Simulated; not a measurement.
## Lattice dynamics of Lu2Ti2O7 (Fd-3m)

Wanted: phonon frequencies of Lu2Ti2O7 (Fd-3m) and what follows from them.

Calculated with an electronic-structure code; DFT PBEsol, scalar-relativistic, plane waves, PAW; PAW set soft_1.

**What experiment says.**

For Lu2Ti2O7, cubic pyrochlore (floating-zone crystal, (111) slice, 12 K), “Temperature dependent Raman and x-ray studies of spin-ice pyrochlore Dy2Ti2O7 and non-magnetic pyrochlore Lu2Ti2O7” (2008, arxiv:0812.0026) gives, by Raman scattering, 514.5 nm: Raman mode (Eg (N7)) 336 cm⁻¹ [mode shows anomalous temperature dependence]; Raman mode (A1g (N9)) 520 cm⁻¹ [text prints F2g, A1g only by elimination; other studies assign A1g + F2g].

This is a report of a sequence of runs, with most program output left out.

**1. The starting structure**

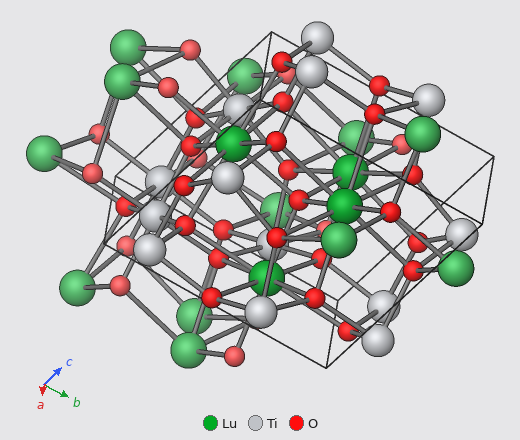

The starting structure, seen from a free direction (lutetium green, titanium light grey, oxygen red). Some periodic images of atoms are drawn too.

**2. Bringing the structure to rest**

Harmonic phonons are second derivatives at a point where the forces vanish, and they are wanted at zero stress, so atoms and cell are relaxed first.

input.yaml

```yaml
crystal:
  lattice:
    - [0.0, 5.021561, 5.021561]
    - [5.021561, 0.0, 5.021561]
    - [5.021561, 5.021561, 0.0]
  atoms:
    - { symbol: Lu, position: [0.625, 0.625, 0.125] }
    - { symbol: Lu, position: [0.625, 0.125, 0.625] }
    - { symbol: Lu, position: [0.125, 0.625, 0.625] }
    - { symbol: Lu, position: [0.625, 0.625, 0.625] }
    - { symbol: Ti, position: [0.125, 0.125, 0.625] }
    - { symbol: Ti, position: [0.125, 0.625, 0.125] }
    - { symbol: Ti, position: [0.625, 0.125, 0.125] }
    - { symbol: Ti, position: [0.125, 0.125, 0.125] }
    - { symbol: O, position: [0.75, 0.75, 0.75] }
    - { symbol: O, position: [0.5, 0.5, 0.5] }
    - { symbol: O, position: [0.041455, 0.458545, 0.041455] }
    - { symbol: O, position: [0.791455, 0.208545, 0.791455] }
    - { symbol: O, position: [0.041455, 0.041455, 0.458545] }
    - { symbol: O, position: [0.458545, 0.041455, 0.041455] }
    - { symbol: O, position: [0.041455, 0.458545, 0.458545] }
    - { symbol: O, position: [0.458545, 0.458545, 0.041455] }
    - { symbol: O, position: [0.458545, 0.041455, 0.458545] }
    - { symbol: O, position: [0.208545, 0.791455, 0.791455] }
    - { symbol: O, position: [0.791455, 0.208545, 0.208545] }
    - { symbol: O, position: [0.208545, 0.791455, 0.208545] }
    - { symbol: O, position: [0.791455, 0.791455, 0.208545] }
    - { symbol: O, position: [0.208545, 0.208545, 0.791455] }
kpoints:
  mp_grid: { grid: [4, 4, 4] }
hamiltonian:
  xc: pbesol
  pseudopotentials: { kind: paw, paw: { folder: soft_1 }, xc_functional: pbe }
scf:
  occupations: { method: gaussian, width: 0.02 }
output:
  forces: true
  stress: true
  eigenvalues: true
relax:
  adjacent_minimum: "off"
  f_tol: 0.005
  max_steps: 80
  cell: { stress_tol: 0.05 }
```

Run with:

```console
dft run input.yaml --threads 16 --pin off --max-ram 61440MiB --backend cuda --events-out ev --progress --plain --runs-dir out --max-vram 78GiB
```

Wall time 4 s (1 × NVIDIA GB200 with 16 threads of Arm Neoverse V2, shared host); peak memory 1.2 GiB; 17 s of CPU time.

The steps of the relaxation:

```
step  energy less that of the first step (eV)  largest force component (eV/Å)  pressure (GPa)  volume (Å³)
   1                                   0.0000                          0.2237           -5.12       253.25
   2                                  -0.1156                          0.1337           -0.38       247.53
   3                                  -0.1234                          0.0126            0.02       247.38
   4                                  -0.1233                          0.0002            0.00       247.44
   5                                  -0.1097                          0.0001           -0.11       247.44
   6                                  -0.1101                          0.0002            0.00       247.31
   7                                  -0.1087                          0.0001            0.00       247.31
```

The log counts 2 steps on a newly chosen plane-wave basis, not all of them marked here; energy and pressure can jump at such steps.

Forces are held to the 48 operations that the run works with; a distortion that breaks them can't arise in this run.

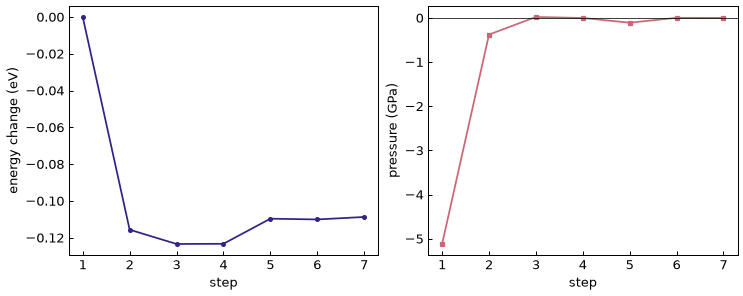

Energy and pressure along the relaxation.

```
conventional cell, symmetrised  before  after  change
                         a (Å)  10.043  9.964  -0.8 %
                         b (Å)  10.043  9.964  -0.8 %
                         c (Å)  10.043  9.964  -0.8 %
              volume (Å³/atom)   11.51  11.24  -2.3 %
```

Numbers from this step:

```yaml
pressure: 9.29e-5 GPa
gap_on_the_k_mesh: 2.579 eV
volume_per_atom: 11.24 Å³
direct_gap_on_mesh: 2.620 eV
```

In this step the volume went from 11.51 to 11.24 Å³/atom.

**3. Relaxing to small forces for the phonons**

Phonons need a cell at rest on their own settings, so the relaxation is repeated with tight tolerances on forces and stress, using the mesh and the filling of the phonon run that follows.

input.yaml

```yaml
crystal:
  lattice:
    - [0.0, 4.9819930367, 4.9819930367]
    - [4.9819930367, 0.0, 4.9819930367]
    - [4.9819930367, 4.9819930367, 0.0]
  atoms:
    - { symbol: Lu, position: [0.625, 0.625, 0.125] }
    - { symbol: Lu, position: [0.625, 0.125, 0.625] }
    - { symbol: Lu, position: [0.125, 0.625, 0.625] }
    - { symbol: Lu, position: [0.625, 0.625, 0.625] }
    - { symbol: Ti, position: [0.125, 0.125, 0.625] }
    - { symbol: Ti, position: [0.125, 0.625, 0.125] }
    - { symbol: Ti, position: [0.625, 0.125, 0.125] }
    - { symbol: Ti, position: [0.125, 0.125, 0.125] }
    - { symbol: O, position: [0.75, 0.75, 0.75] }
    - { symbol: O, position: [0.5, 0.5, 0.5] }
    - { symbol: O, position: [0.0423704618, 0.4576295382, 0.0423704618] }
    - { symbol: O, position: [0.7923704618, 0.2076295382, 0.7923704618] }
    - { symbol: O, position: [0.0423704618, 0.0423704618, 0.4576295382] }
    - { symbol: O, position: [0.4576295382, 0.0423704618, 0.0423704618] }
    - { symbol: O, position: [0.0423704618, 0.4576295382, 0.4576295382] }
    - { symbol: O, position: [0.4576295382, 0.4576295382, 0.0423704618] }
    - { symbol: O, position: [0.4576295382, 0.0423704618, 0.4576295382] }
    - { symbol: O, position: [0.2076295382, 0.7923704618, 0.7923704618] }
    - { symbol: O, position: [0.7923704618, 0.2076295382, 0.2076295382] }
    - { symbol: O, position: [0.2076295382, 0.7923704618, 0.2076295382] }
    - { symbol: O, position: [0.7923704618, 0.7923704618, 0.2076295382] }
    - { symbol: O, position: [0.2076295382, 0.2076295382, 0.7923704618] }
kpoints:
  mp_grid: { grid: [4, 4, 4] }
hamiltonian:
  xc: pbesol
  pseudopotentials: { kind: paw, paw: { folder: soft_1 }, xc_functional: pbe }
scf:
  occupations: { method: fixed }
output:
  forces: true
  stress: true
  eigenvalues: true
relax:
  adjacent_minimum: "off"
  f_tol: 0.001
  max_steps: 60
  cell: { stress_tol: 0.01 }
```

Elapsed: 1.7 s, on 1 × NVIDIA GB200 with 16 threads; peak memory 1.1 GiB.

Little changed from the start: no atom moved by 0.005 Å and no cell edge by 0.1 %.

Numbers from this step:

| Item | Value |
| --- | --- |
| pressure | 7.81e-5 GPa |

The largest force component left is 0.14 meV/Å and the pressure is 0.000 GPa, within the tolerances set. The cell now holds 11.24 Å³/atom.

**4. Linear response at the zone centre**

The zone centre comes first: it holds the modes that light can see, as far as symmetry allows. The response to a homogeneous field gives the Born charges and the dielectric tensor, and its change with displacement the Raman tensors.

input.yaml, as its differences from that of step 3:

```diff
@@ -36,9 +36,7 @@
 output:
-  forces: true
-  stress: true
   eigenvalues: true
-relax:
-  adjacent_minimum: "off"
-  f_tol: 0.001
-  max_steps: 60
-  cell: { stress_tol: 0.01 }
+phonons:
+  method: dfpt
+  dielectric: true
+  rigid_motions: translations
+  raman: true
```

Wall time 59 s (1 × NVIDIA GB200 with 16 threads); peak memory 5.9 GiB; 6.5 min of CPU time.

Numbers from this step:

```yaml
sum_rule_residual_before_enforcement: 6.61e-5 eV/Å²
miss_of_the_charge_sum_rule: 0.005177 e
estimated_error_of_the_dielectric_tensor: 0.02752
estimated_error_of_the_born_charges: 0.1372 e
point_group: m-3m
highest_optical_mode_at_the_zone_centre_no_lo_to_term: 787.2 cm⁻¹
lowest_optical_zone_centre_mode: -29.25 cm⁻¹
mean_high_frequency_dielectric_constant: 6.100
largest_born_charge_third_of_the_trace: 6.680 e
top_of_the_zone_centre_spectrum_with_the_field: 787.2 cm⁻¹
```

Without the LO-TO term. Patterns of degenerate modes are one choice out of their space. Modes at Γ, with each element's share of the kinetic energy (negative means imaginary); the lowest 24 and highest 6 of 66:

```
mode  frequency (cm⁻¹)  symmetry  Lu %  Ti %  O %
   1             -29.2       T1u    10    83    7
   2             -29.2       T1u    10    83    7
   3             -29.2       T1u    10    83    7
   4             -26.1       T2u    89    11    0
   5             -26.1       T2u    89    11    0
   6             -26.1       T2u    89    11    0
   7               0.0  acoustic    63    17   20
   8               0.0  acoustic    63    17   20
   9               0.0  acoustic    63    17   20
  10              42.8       T2u    11    88    1
  11              42.8       T2u    11    88    1
  12              42.8       T2u    11    88    1
  13              45.3        Eu    95     2    3
  14              45.3        Eu    95     2    3
  15              71.7       T1u    66     3   31
  16              71.7       T1u    66     3   31
  17              71.7       T1u    66     3   31
  18             137.1       T1u    33     3   64
  19             137.1       T1u    33     3   64
  20             137.1       T1u    33     3   64
  21             159.5        Eu     1    22   77
  22             159.5        Eu     1    22   77
  23             201.1       T1u    21     3   76
  24             201.1       T1u    21     3   76
  61             598.2       T2u     0     1   99
  62             598.2       T2u     0     1   99
  63             598.2       T2u     0     1   99
  64             787.2       T2g     0     0  100
  65             787.2       T2g     0     0  100
  66             787.2       T2g     0     0  100
```

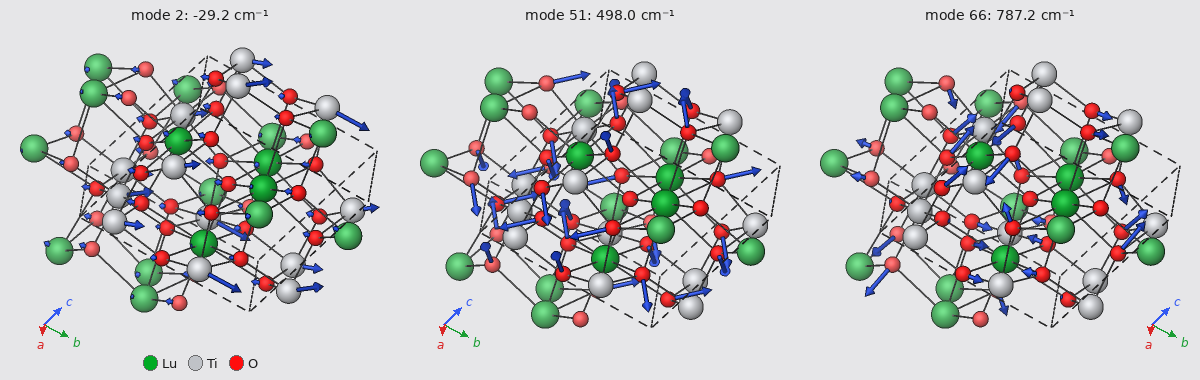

Displacement patterns of modes 2, 51 and 66 at Γ; arrows are exaggerated. Some periodic images of atoms are drawn too.

Optical modes at the zone centre, without and with the macroscopic field of the longitudinal modes; each column is sorted by frequency, so a row need not hold one and the same mode. Modes with and without the field, by row, the first 40 of 63 rows:

```
rank among optical modes  no field (cm⁻¹)  q along (1, 0, 0) (cm⁻¹)
                       1            -29.2                     -29.2
                       2            -29.2                     -29.2
                       3            -29.2                     -26.1
                       4            -26.1                     -26.1
                       5            -26.1                     -26.1
                       6            -26.1                      42.8
                       7             42.8                      42.8
                       8             42.8                      42.8
                       9             42.8                      45.3
                      10             45.3                      45.3
                      11             45.3                      54.1
                      12             71.7                      71.7
                      13             71.7                      71.7
                      14             71.7                     119.2
                      15            137.1                     137.1
                      16            137.1                     137.1
                      17            137.1                     159.5
                      18            159.5                     159.5
                      19            159.5                     189.6
                      20            201.1                     201.1
                      21            201.1                     201.1
                      22            201.1                     221.1
                      23            221.1                       252
                      24              252                       252
                      25              252                       252
                      26              252                     289.4
                      27            289.4                     289.4
                      28            289.4                     289.4
                      29            289.4                     299.1
                      30            299.4                     299.4
                      31            299.4                     299.4
                      32            299.4                     299.4
                      33            323.8                     323.8
                      34            323.8                     323.8
                      35            351.1                     351.1
                      36            371.4                     371.4
                      37            371.4                     371.4
                      38            371.4                       386
                      39              386                     427.4
                      40            427.5                     427.5
```

Born charge (rows field, columns displacement) (e), principal values of the symmetric part by kind of site:

```
atom  atoms with these values    low  middle   high   mean
 Lu1                        4   3.88    3.99   3.99   3.95
 Ti5                        4   6.31    6.86   6.86   6.68
  O9                        2  -2.65   -2.65  -2.65  -2.65
 O11                       12  -4.88   -2.52  -1.91  -3.10
```

In full for Lu1:

```
 3.95 -0.04  0.04
-0.04  3.95  0.04
 0.04  0.04  3.95
```

High-frequency dielectric tensor:

```
6.10 0.00 0.00
0.00 6.10 0.00
0.00 0.00 6.10
```

Transverse modes; imaginary modes are left out. Infrared lines, with heights relative to the strongest:

```
position (cm⁻¹)  label  relative intensity
             43    T2u                 0.0
             45     Eu                 0.0
             72    T1u                  50
            137    T1u                  45
            160     Eu                 0.0
            201    T1u                  24
            221    A2u                 0.0
            252    T1g                 0.0
            289    T2u                 0.0
            299    T2g                 0.0
            324     Eg                 0.0
            351    A2u                 0.0
            371    T1u                 100
            386    A2u                 0.0
            428    T1u                 0.1
            440    T2g                 0.0
            473     Eu                 0.0
            498    A1g                 0.0
            531    T1u                 8.3
            556    T1g                 0.0
            564    T2g                 0.0
            598    T2u                 0.0
            787    T2g                 0.0
```

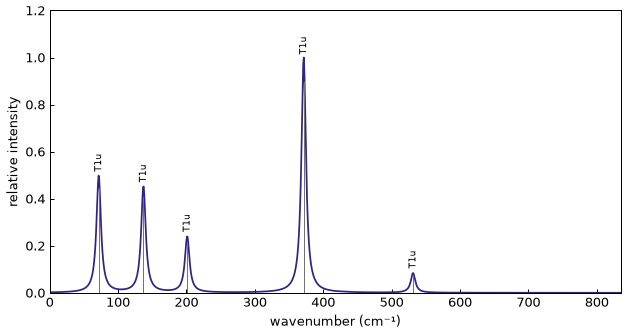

The infrared spectrum, broadened with Lorentzians of width 8 cm⁻¹; bars mark the lines.

Activity x (w_L - w)^4 (n + 1)/w, 532 nm, 300 K; imaginary modes are left out; modes without the macroscopic field alone. Raman lines, with heights relative to the strongest:

```
position (cm⁻¹)  label  relative intensity
             43    T2u                 0.0
             45     Eu                 0.0
             72    T1u                 0.0
            137    T1u                 0.0
            160     Eu                 0.0
            201    T1u                 0.0
            221    A2u                 0.0
            252    T1g                 0.0
            289    T2u                 0.0
            299    T2g                 100
            324     Eg                  19
            351    A2u                 0.0
            371    T1u                 0.0
            386    A2u                 0.0
            428    T1u                 0.0
            440    T2g                 1.9
            473     Eu                 0.0
            498    A1g                  58
            531    T1u                 0.0
            556    T1g                 0.0
            564    T2g                 0.0
            598    T2u                 0.0
            787    T2g                 0.1
```

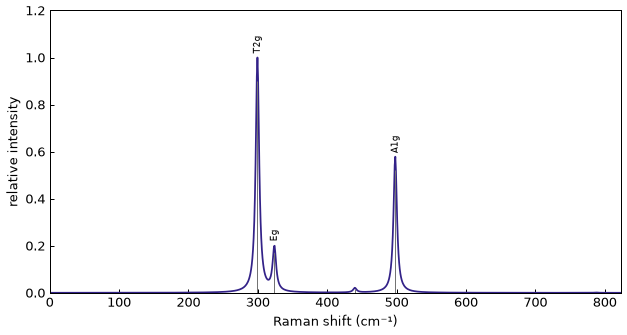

The Raman spectrum, broadened with Lorentzians of width 6 cm⁻¹; bars mark the lines.

Before it was imposed, the acoustic sum rule was missed by 6.6e-5 eV/Å² and the charge sum rule by 0.0052 e. Small misses are needed for a sound result but don't prove that mesh and cutoff are converged. The lowest optical mode is imaginary, 29.2i cm⁻¹, so the energy falls along it.

(Continued in part 2 of 2.)

[Logs are printed without paths, hosts, clocks, repeated set-up lines and the standing remarks that a program may print on its own settings, such as how far it seeks lower states.]

[Hosts, paths, dates, database ids (printed as entryN), source tags and the programs' standing remarks are cut or masked in the printed files.]
